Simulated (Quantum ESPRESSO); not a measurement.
# Where the states of 1H-WS₂ monolayer lie

1H-WS₂ monolayer, with a = 3.115 Å in the plane. A PBEsol calculation by Quantum ESPRESSO (a plane-wave cutoff of 544 eV and 12 × 12 × 1 k-points). The curves are smoothed (Gaussian, σ = 0.18 eV). Zero is the top of the valence band.

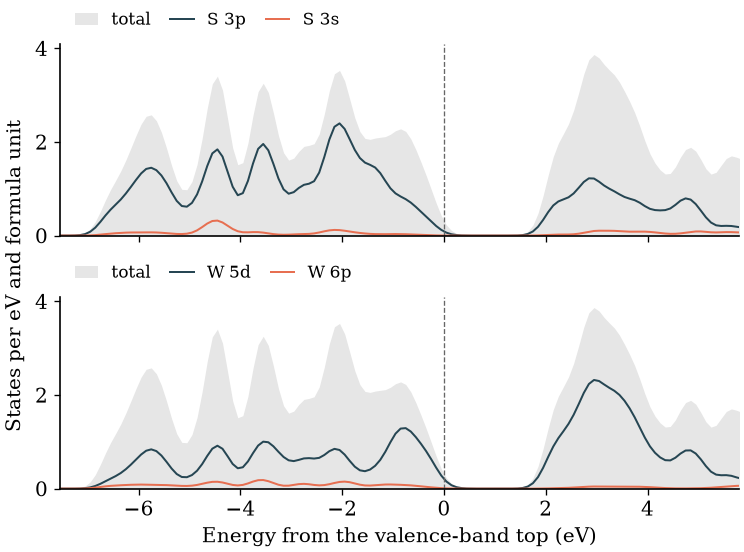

At the top of the valence band, within 1 eV of its edge, the states are mainly W 5d (60 %) with S 3p (33 %). Above the gap of 2.0 eV, the first 1.5 eV of empty states are a mix of W 5d (59 %) and S 3p (32 %). The tallest filled peak in the plot stands near −2.1 eV and is mostly S 3p (68 %) with W 5d (24 %). The upper valence band spans 7.0 eV and holds 14 electrons per formula unit.

PBEsol as a rule gives too small a gap. Spin–orbit coupling is left out; with W it would split and shift some states.

Wall times in the study that this comes from, which may hold more runs than are used here (PBEsol, WS2, 3 atoms, k-mesh 12×12×1, cutoff 544.2 eV), all on 4 MPI ranks of Intel Xeon 6975P-C (Granite Rapids), shared host:

| program | run | wall time |
| --- | --- | --- |
| Quantum ESPRESSO's pw.x | SCF | 12 s |
| Quantum ESPRESSO's projwfc.x | projections | 1.3 s |

Each time is that of one step. Some steps read the files of earlier runs, which need not all be listed here.

[This study's Quantum ESPRESSO runs used version 7.5.]
